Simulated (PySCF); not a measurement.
## Energy and gradient calculation, with input and output: C4H6O

System: C4H6O (Cyclobutanone), SMILES O=C1CCC1.
Method: B3LYP/6-31G*, RKS (PySCF 2.14.0).

The geometry comes from this level: GFN2-xTB. Figures and captions count atoms from 1; the log counts them from 0 in places.

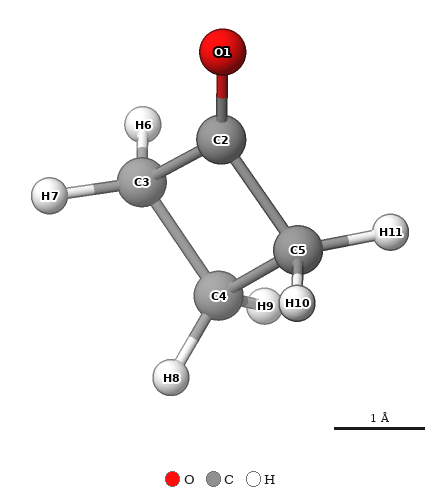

The structure (ball-and-stick view, seen at a tilt; atoms are numbered from 1 in the order of the input). Bond lengths as drawn: C–C 1.51 to 1.54 Å, C–H 1.09 Å and C–O 1.20 Å.

Results in brief

| quantity | value |
| --- | --- |
| outcome | converged |
| total energy | −231.227149 hartree |
| basis functions | 87 |
| largest force | 0.877 eV/Å |
| HOMO | −6.57 eV |
| LUMO | −0.52 eV |
| dipole moment | 2.79 D |
| hardware | 1 thread of Intel Xeon @ 2.70GHz, 189 GiB of memory available, shared host |
| wall time | 37 s |
| peak memory | 0.89 GiB |

Input file (job.py)
```python
# Cyclobutanone
import pyscf.grad
from pyscf import gto, dft

mol = gto.M(
    atom=[
    ('O', (-1.126330, 1.742680, -1.093740)),
    ('C', (-0.552200, 0.854080, -0.536070)),
    ('C', (0.067160, 0.704220, 0.836910)),
    ('C', (0.473450, -0.732780, 0.459980)),
    ('C', (-0.164010, -0.554720, -0.930820)),
    ('H', (-0.647340, 0.795380, 1.653060)),
    ('H', (0.888260, 1.394090, 1.023900)),
    ('H', (1.547210, -0.902110, 0.440100)),
    ('H', (0.005810, -1.502320, 1.069060)),
    ('H', (0.522060, -0.599220, -1.774860)),
    ('H', (-1.014070, -1.199300, -1.147540)),
],
    verbose=4,
    cart=True,
    max_memory=1860,
    charge=0,
    basis='6-31g*',
)

mf = dft.RKS(mol)
mf.xc = 'b3lyp'
mf.grids.level = 5
mf.conv_tol = 1e-10
mf.kernel()
if not mf.converged:
    mf = mf.newton().run(mf.mo_coeff, mf.mo_occ)

e_final = mf.e_tot
print('Final energy', e_final)
grad = mf.Gradients().kernel()
mf.analyze()
```

Run as:
```bash
OMP_NUM_THREADS=1 python job.py
```

Output
```
PySCF version 2.14.0

[INPUT] num. atoms = 11
[INPUT] num. electrons = 38
[INPUT] charge = 0
[INPUT] spin (= nelec alpha-beta = 2S) = 0
[INPUT] symmetry False subgroup None
[INPUT] Mole.unit = angstrom
[INPUT] Cartesian GTO integrals (6d 10f)
[INPUT] Symbol           X                Y                Z      unit          X                Y                Z       unit  Magmom
[INPUT]  1 O     -1.126330000000   1.742680000000  -1.093740000000 AA   -2.128455225881   3.293187922757  -2.066869051482 Bohr   0.0
[INPUT]  2 C     -0.552200000000   0.854080000000  -0.536070000000 AA   -1.043506765985   1.613977288469  -1.013025483596 Bohr   0.0
[INPUT]  3 C      0.067160000000   0.704220000000   0.836910000000 AA    0.126914006526   1.330782931441   1.581530690910 Bohr   0.0
[INPUT]  4 C      0.473450000000  -0.732780000000   0.459980000000 AA    0.894690833675  -1.384753509559   0.869236222777 Bohr   0.0
[INPUT]  5 C     -0.164010000000  -0.554720000000  -0.930820000000 AA   -0.309933981690  -1.048268875819  -1.758994871268 Bohr   0.0
[INPUT]  6 H     -0.647340000000   0.795380000000   1.653060000000 AA   -1.223295309476   1.503050364957   3.123830667474 Bohr   0.0
[INPUT]  7 H      0.888260000000   1.394090000000   1.023900000000 AA    1.678568127406   2.634448292995   1.934890578942 Bohr   0.0
[INPUT]  8 H      1.547210000000  -0.902110000000   0.440100000000 AA    2.923803157188  -1.704740834231   0.831668467421 Bohr   0.0
[INPUT]  9 H      0.005810000000  -1.502320000000   1.069060000000 AA    0.010979308784  -2.838973351457   2.020230610728 Bohr   0.0
[INPUT] 10 H      0.522060000000  -0.599220000000  -1.774860000000 AA    0.986550420590  -1.132361688362  -3.353999309446 Bohr   0.0
[INPUT] 11 H     -1.014070000000  -1.199300000000  -1.147540000000 AA   -1.916314571138  -2.266348541191  -2.168536316983 Bohr   0.0

nuclear repulsion = 168.82552772754
number of shells = 42
number of NR pGTOs = 164
number of NR cGTOs = 87
basis = 6-31g*
ecp = {}

******** <class 'pyscf.dft.rks.RKS'> ********
method = RKS
initial guess = minao
damping factor = 0
level_shift factor = 0
DIIS = <class 'pyscf.scf.diis.CDIIS'>
diis_start_cycle = 1
diis_space = 8
diis_damp = 0
SCF conv_tol = 1e-10
SCF conv_tol_grad = None
SCF max_cycles = 50
direct_scf = True
direct_scf_tol = 1e-13
XC library pyscf.dft.libxc version 7.0.0
    S. Lehtola, C. Steigemann, M. J.T. Oliveira, and M. A.L. Marques.,  SoftwareX 7, 1–5 (2018)
XC functionals = b3lyp
    P. J. Stephens, F. J. Devlin, C. F. Chabalowski, and M. J. Frisch.,  J. Phys. Chem. 98, 11623 (1994)
radial grids:
    Treutler-Ahlrichs [JCP 102, 346 (1995); DOI:10.1063/1.469408] (M4) radial grids

becke partition: Becke, JCP 88, 2547 (1988); DOI:10.1063/1.454033
pruning grids: <function nwchem_prune>
grids dens level: 5
symmetrized grids: False
atomic radii adjust function: <function treutler_atomic_radii_adjust>
small_rho_cutoff = 0
Set gradient conv threshold to 1e-05
Initial guess from minao.
tot grids = 356136
init E= -231.84344405391
  HOMO = -0.32035961300366  LUMO = -0.101779607561041  gap/eV = 5.94786
cycle= 1 E= -231.088122265077  delta_E= 0.755  |g|= 0.82  |ddm|= 3.19
  HOMO = -0.0797884469622234  LUMO = 0.0450886021101908  gap/eV = 3.39808
cycle= 2 E= -230.646350162683  delta_E= 0.442  |g|=  1.7  |ddm|= 2.57
  HOMO = -0.224393928908587  LUMO = -0.00654641836368342  gap/eV = 5.92793
cycle= 3 E= -231.215648850156  delta_E= -0.569  |g|= 0.215  |ddm|= 1.98
  HOMO = -0.24372306079628  LUMO = -0.0232735577887375  gap/eV = 5.99874
cycle= 4 E= -231.226338200778  delta_E= -0.0107  |g|= 0.059  |ddm|= 0.259
  HOMO = -0.241841662036198  LUMO = -0.020257319591293  gap/eV = 6.02962
cycle= 5 E= -231.227129291527  delta_E= -0.000791  |g|= 0.00952  |ddm|= 0.0561
  HOMO = -0.240786305962544  LUMO = -0.0187070701141332  gap/eV = 6.04308
cycle= 6 E= -231.227146377465  delta_E= -1.71e-05  |g|= 0.00358  |ddm|= 0.00964
  HOMO = -0.241354543927567  LUMO = -0.0191131567458394  gap/eV = 6.04750
cycle= 7 E= -231.227149282232  delta_E= -2.9e-06  |g|= 0.000716  |ddm|= 0.0049
  HOMO = -0.241422825358071  LUMO = -0.0191363833072806  gap/eV = 6.04872
cycle= 8 E= -231.22714938258  delta_E= -1e-07  |g|= 0.00018  |ddm|= 0.000949
  HOMO = -0.241420300954206  LUMO = -0.0191251217188864  gap/eV = 6.04896
cycle= 9 E= -231.227149389244  delta_E= -6.66e-09  |g|= 4.78e-05  |ddm|= 0.000166
  HOMO = -0.241423970338622  LUMO = -0.0191287890474836  gap/eV = 6.04896
cycle= 10 E= -231.227149389755  delta_E= -5.1e-10  |g|= 3.94e-06  |ddm|= 5.97e-05
  HOMO = -0.241423657533254  LUMO = -0.0191285770347429  gap/eV = 6.04896
cycle= 11 E= -231.227149389761  delta_E= -6.2e-12  |g|= 1.28e-06  |ddm|= 4.61e-06
  HOMO = -0.241423932016135  LUMO = -0.0191286354002163  gap/eV = 6.04896
```

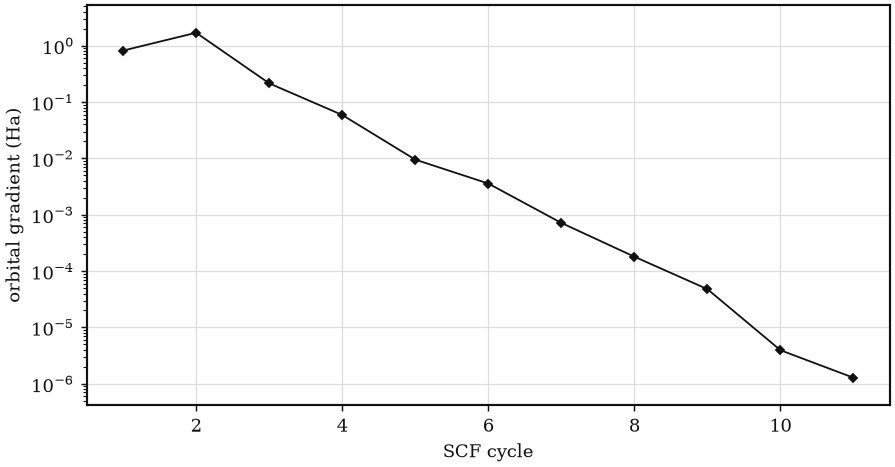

Convergence of the self-consistent field: orbital gradient against the SCF cycle. The residual comes down, with one marked jump up, by a factor of about 2, at step 2.

```
Extra cycle  E= -231.227149389759  delta_E= 2.05e-12  |g|= 2.75e-06  |ddm|= 3.76e-06
converged SCF energy = -231.227149389759
Final energy -231.22714938975872

******** <class 'pyscf.grad.rks.Gradients'> for <class 'pyscf.dft.rks.RKS'> ********
unit = Eh/Bohr
grid_response = False
--------------- RKS gradients ---------------
         x                y                z
0 O     0.0081839908    -0.0126727308     0.0079644442
1 C    -0.0001032991     0.0003501196    -0.0002488484
2 C    -0.0028238605    -0.0050635739    -0.0113980103
3 C    -0.0035104263     0.0054660085    -0.0033837663
4 C    -0.0001339193     0.0092891645     0.0087232916
5 H     0.0030862853    -0.0015310369    -0.0042042229
6 H    -0.0032849724    -0.0039775152    -0.0016480226
7 H    -0.0036020591     0.0013690091    -0.0005103935
8 H     0.0007414948     0.0031115633    -0.0023208255
9 H    -0.0024312183     0.0006264543     0.0047939470
10 H     0.0038771525     0.0030314821     0.0022321759
----------------------------------------------
**** SCF Summaries ****
Total Energy =                        -231.227149389758722
Nuclear Repulsion Energy =             168.825527727539566
One-electron Energy =                 -646.785742388617791
Two-electron Energy =                  246.733065271319504
Two-electron Coulomb Energy =          279.298358326954144
DFT Exchange-Correlation Energy =      -32.565293055634633
HOMO-LUMO gap [eV] =                     6.048963126646155
**** MO energy ****
MO #1   energy= -19.1413714955965  occ= 2
MO #2   energy= -10.2706736768089  occ= 2
MO #3   energy= -10.1935130632999  occ= 2
MO #4   energy= -10.1900116315227  occ= 2
MO #5   energy= -10.189993534693   occ= 2
MO #6   energy= -1.04492610339055  occ= 2
MO #7   energy= -0.853067486917076 occ= 2
MO #8   energy= -0.686176759812389 occ= 2
MO #9   energy= -0.633223772915256 occ= 2
MO #10  energy= -0.529733629694955 occ= 2
MO #11  energy= -0.496945987113351 occ= 2
MO #12  energy= -0.460925149834461 occ= 2
MO #13  energy= -0.431771367364745 occ= 2
MO #14  energy= -0.408320424375296 occ= 2
MO #15  energy= -0.389746084814609 occ= 2
MO #16  energy= -0.355280424837701 occ= 2
MO #17  energy= -0.340700809692162 occ= 2
MO #18  energy= -0.335755712357549 occ= 2
MO #19  energy= -0.241423932016135 occ= 2
MO #20  energy= -0.0191286354002163 occ= 0
MO #21  energy= 0.0892424731085155 occ= 0
MO #22  energy= 0.127517624656186  occ= 0
MO #23  energy= 0.131496932901558  occ= 0
MO #24  energy= 0.141414399414273  occ= 0
MO #25  energy= 0.172810524386448  occ= 0
MO #26  energy= 0.181527498243901  occ= 0
MO #27  energy= 0.188492444688067  occ= 0
MO #28  energy= 0.238307024204983  occ= 0
MO #29  energy= 0.283786289467829  occ= 0
MO #30  energy= 0.297735599146915  occ= 0
MO #31  energy= 0.35337289231619   occ= 0
MO #32  energy= 0.514052914680112  occ= 0
MO #33  energy= 0.521496408855673  occ= 0
MO #34  energy= 0.529016666129756  occ= 0
MO #35  energy= 0.557563681177648  occ= 0
MO #36  energy= 0.617578964919067  occ= 0
MO #37  energy= 0.622317473958195  occ= 0
MO #38  energy= 0.637572392535834  occ= 0
MO #39  energy= 0.638833870385683  occ= 0
MO #40  energy= 0.702110445161007  occ= 0
MO #41  energy= 0.729743366685334  occ= 0
MO #42  energy= 0.780490734882944  occ= 0
MO #43  energy= 0.802415770933706  occ= 0
MO #44  energy= 0.839205412724986  occ= 0
MO #45  energy= 0.85239773589586   occ= 0
MO #46  energy= 0.859273289812048  occ= 0
MO #47  energy= 0.910658199902749  occ= 0
MO #48  energy= 0.930808558444053  occ= 0
MO #49  energy= 0.932369917606242  occ= 0
MO #50  energy= 0.968020782238935  occ= 0
MO #51  energy= 0.997801707537979  occ= 0
MO #52  energy= 1.05800489574995   occ= 0
MO #53  energy= 1.09218140301354   occ= 0
MO #54  energy= 1.24185034825652   occ= 0
MO #55  energy= 1.30595156495238   occ= 0
MO #56  energy= 1.41631528339942   occ= 0
MO #57  energy= 1.43984951964991   occ= 0
MO #58  energy= 1.59543638896221   occ= 0
MO #59  energy= 1.66777411841572   occ= 0
MO #60  energy= 1.69049144704613   occ= 0
MO #61  energy= 1.72505829532442   occ= 0
MO #62  energy= 1.74085158036075   occ= 0
MO #63  energy= 1.88843313237234   occ= 0
MO #64  energy= 1.90192241896266   occ= 0
MO #65  energy= 1.91117164709008   occ= 0
MO #66  energy= 1.94002999033322   occ= 0
MO #67  energy= 2.00301052754358   occ= 0
MO #68  energy= 2.02216894323699   occ= 0
MO #69  energy= 2.03861220865942   occ= 0
MO #70  energy= 2.07568915251484   occ= 0
MO #71  energy= 2.21125904676204   occ= 0
MO #72  energy= 2.24460385893644   occ= 0
MO #73  energy= 2.30112882939617   occ= 0
MO #74  energy= 2.30857872209258   occ= 0
MO #75  energy= 2.42018970065585   occ= 0
MO #76  energy= 2.45240360777977   occ= 0
MO #77  energy= 2.5275655201936    occ= 0
MO #78  energy= 2.64407662311244   occ= 0
MO #79  energy= 2.8050766780928    occ= 0
MO #80  energy= 2.81512142655905   occ= 0
MO #81  energy= 3.02617723497832   occ= 0
MO #82  energy= 3.07589180149932   occ= 0
MO #83  energy= 3.99444088060375   occ= 0
MO #84  energy= 4.14788881109899   occ= 0
MO #85  energy= 4.35388319071052   occ= 0
MO #86  energy= 4.39873443343538   occ= 0
MO #87  energy= 4.69649874950137   occ= 0
 ** Mulliken pop on meta-lowdin orthogonal AOs  **
 ** Mulliken pop  **
pop of  0  O 1s           1.99995
pop of  0  O 2s           1.67281
pop of  0  O 3s           0.00953
pop of  0  O 2px          1.37452
pop of  0  O 2py          1.59612
pop of  0  O 2pz          1.69985
pop of  0  O 3px          0.00140
pop of  0  O 3py          0.00361
pop of  0  O 3pz          0.00407
pop of  0  O 3dxx         0.00153
pop of  0  O 3dxy         0.00432
pop of  0  O 3dxz         0.00210
pop of  0  O 3dyy         0.00150
pop of  0  O 3dyz         0.00432
pop of  0  O 3dzz         0.00154
pop of  1  C 1s           1.99988
pop of  1  C 2s           0.94090
pop of  1  C 3s           0.01079
pop of  1  C 2px          0.77714
pop of  1  C 2py          0.90663
pop of  1  C 2pz          0.94792
pop of  1  C 3px          0.00642
pop of  1  C 3py          0.01514
pop of  1  C 3pz          0.01159
pop of  1  C 3dxx         0.00154
pop of  1  C 3dxy         0.00194
pop of  1  C 3dxz         0.00177
pop of  1  C 3dyy         0.00240
pop of  1  C 3dyz         0.00271
pop of  1  C 3dzz         0.00255
pop of  2  C 1s           1.99987
pop of  2  C 2s           1.01974
pop of  2  C 3s           0.00271
pop of  2  C 2px          1.10158
pop of  2  C 2py          1.03043
pop of  2  C 2pz          1.06986
pop of  2  C 3px          0.00311
pop of  2  C 3py          0.00465
pop of  2  C 3pz          0.00492
pop of  2  C 3dxx         0.00061
pop of  2  C 3dxy         0.00143
pop of  2  C 3dxz         0.00157
pop of  2  C 3dyy         0.00088
pop of  2  C 3dyz         0.00084
pop of  2  C 3dzz         0.00073
pop of  3  C 1s           1.99987
pop of  3  C 2s           1.00041
pop of  3  C 3s           0.00247
pop of  3  C 2px          1.10155
pop of  3  C 2py          1.03502
pop of  3  C 2pz          1.03142
pop of  3  C 3px          0.00365
pop of  3  C 3py          0.00441
pop of  3  C 3pz          0.00393
pop of  3  C 3dxx         0.00113
pop of  3  C 3dxy         0.00097
pop of  3  C 3dxz         0.00093
pop of  3  C 3dyy         0.00086
pop of  3  C 3dyz         0.00111
pop of  3  C 3dzz         0.00084
pop of  4  C 1s           1.99987
pop of  4  C 2s           1.01978
pop of  4  C 3s           0.00271
pop of  4  C 2px          1.09833
pop of  4  C 2py          1.05761
pop of  4  C 2pz          1.04587
pop of  4  C 3px          0.00315
pop of  4  C 3py          0.00432
pop of  4  C 3pz          0.00521
pop of  4  C 3dxx         0.00067
pop of  4  C 3dxy         0.00124
pop of  4  C 3dxz         0.00167
pop of  4  C 3dyy         0.00097
pop of  4  C 3dyz         0.00066
pop of  4  C 3dzz         0.00085
pop of  5  H 1s           0.87216
pop of  5  H 2s           0.00847
pop of  6  H 1s           0.87217
pop of  6  H 2s           0.00846
pop of  7  H 1s           0.89077
pop of  7  H 2s           0.00754
pop of  8  H 1s           0.89075
pop of  8  H 2s           0.00748
pop of  9  H 1s           0.87218
pop of  9  H 2s           0.00847
pop of  10  H 1s          0.87217
pop of  10  H 2s          0.00847
 ** Mulliken atomic charges  **
charge of    0O =     -0.37717
charge of    1C =      0.37068
charge of    2C =     -0.24293
charge of    3C =     -0.18858
charge of    4C =     -0.24291
charge of    5H =      0.11937
charge of    6H =      0.11937
charge of    7H =      0.10169
charge of    8H =      0.10177
charge of    9H =      0.11936
charge of   10H =      0.11937
Dipole moment(X, Y, Z, Debye):  1.33768, -2.06962,  1.29902
```

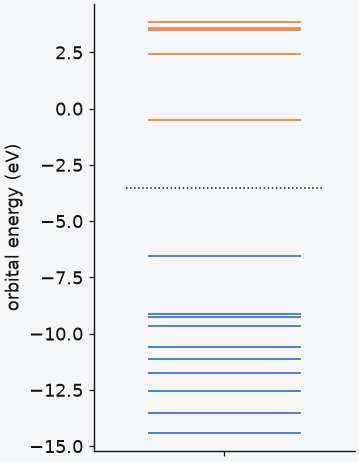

Orbital energies near the frontier; the dotted line parts filled from empty levels, and levels within 0.02 eV of each other stand side by side. Highest filled −6.57 eV, lowest empty −0.52 eV, 6.05 eV apart.
